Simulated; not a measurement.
# Ge (Fd-3m, 2 atoms in the cell): energy less the reference against strain, fitted and tested on a withheld row

System: Ge (Fd-3m, 2 atoms in the cell), 2 Ge in the cell. From the study “Ge (Fd-3m, 2 atoms in the cell) under uniaxial strain along [110]”.

Method: DFT PBEsol, scalar-relativistic, plane waves, PAW; PAW set soft_1. Settings shared by all rows: cutoff 420 eV, Gaussian occupations. At strain (%) -4, -3 and 4 the gap on the mesh is under 0.05 eV, where mesh and smearing no longer suit, so these members are left out. The PAW files were made for PBE; the program adapts parts of them to the functional of the run, but their partial waves stay those of PBE, an approximation that was not tested in this session. Only the zone centre was solved, so an instability at another wavevector cannot show here. The k mesh is shifted off Γ, so the gap on the mesh misses a band edge that lies there.

Stress is positive in compression; energies are extrapolated to zero smearing, and E0 is that at rest; members with a gap under 0.05 eV are left out; the edges not held and the atoms are relaxed in each cell; all runs use 12×12×12 k points and Gaussian smearing of 0.015 eV.

Computed values, one withheld:

```
strain (%)  energy less the reference (meV/atom)
        -2                                 3.649
        -1                                 0.886
         0                                 0.000
         1                                     ?
         2                                 3.399
         3                                 7.465
```

Q: What energy less the reference should the row at strain = 1 % hold? Fit a suitable law to the other rows.

**Law.** Counted from rest, the energy starts with the square of the strain, and a cubic term holds the first anharmonic part. In symbols, E = c2 x² + c3 x³, x in %, with energy less the reference in meV/atom.

**Fit.** Least squares on 4 rows gives c2 = 0.87943 and c3 = -0.016495.

```
strain (%)  computed     fit  computed − fit
        -2     3.649  3.6497         -0.0007
        -1     0.886  0.8959         -0.0099
         2     3.399  3.3858          0.0132
         3     7.465  7.4695         -0.0045
```

The cubic term is negative, so stretching costs less than compression of the same size.

**Prediction.** At strain = 1 % the law predicts 0.8629 meV/atom. The computed value is 0.874 meV/atom, 0.0111 above the prediction. The row lies between fitted rows, so this is an interpolation. The miss is 1.3 times the rms residual of the fit, 0.0086.

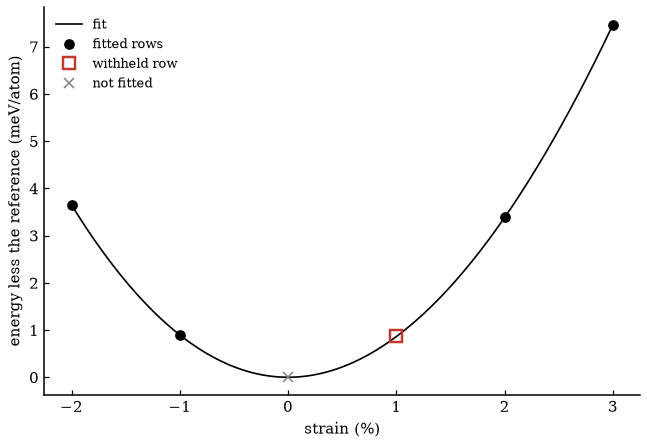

The rows, the fitted law and the withheld row.

Wall times in the study that this comes from, which may hold more runs than are used here (PBEsol, Ge, 2 atoms, cutoff 420 eV), all on 4 threads of Arm Neoverse V2, shared host:

| run | k-mesh | runs | wall time |
| --- | --- | --- | --- |
| cell relaxation | 14×14×14 | 1 | 4.3 s |
| cell relaxation | 12×12×12 | 6 | 5.4 to 17 s each |
| DFPT phonons | 12×12×12 | 6 | 16 to 42 s each |

[Logs are printed without paths, hosts, clocks, repeated set-up lines and the standing remarks that a program may print on its own settings, such as how far it seeks lower states.]

[Hosts, paths, dates, database ids (printed as entryN), source tags and the programs' standing remarks are cut or masked in the printed files.]
